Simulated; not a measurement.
# Electron bands of CoPtO₂, by element

CoPtO₂ in the trigonal space group R3̄m, with a = 2.825 Å and c = 17.818 Å. A PBEsol calculation with spin–orbit coupling by the program (a plane-wave cutoff of 420 eV and 14 × 14 × 14 k-points). The size of the dots shows how much of each state lies on each element, as shares of the weight projected on atoms.

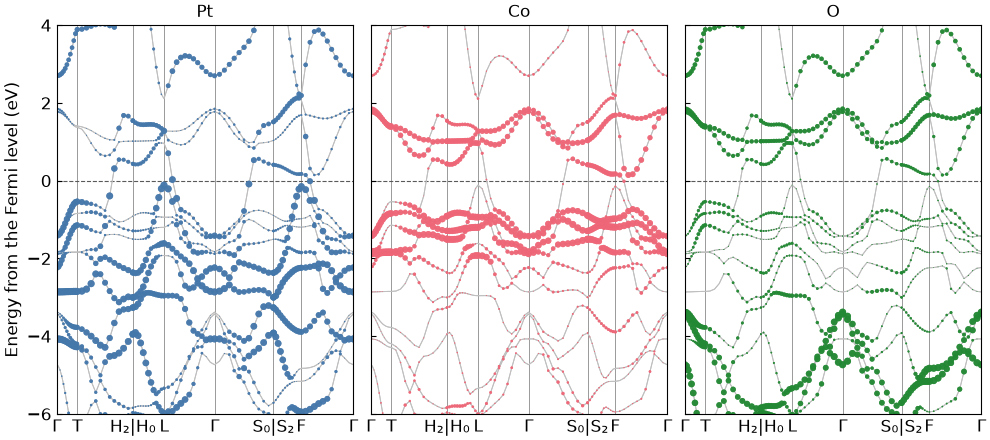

Within 0.3 eV of the Fermi level the states on these lines have 55 % of their weight on Pt, 33 % on Co and 11 % on O.

Cost of the run (SCF, bands and DOS, PBEsol, spin-orbit, CoPtO2, 4 atoms, k-mesh 14×14×14, cutoff 420 eV, dense mesh 24×24×24): 5.1 min of wall time on 4 threads of Arm Neoverse V2, shared host.
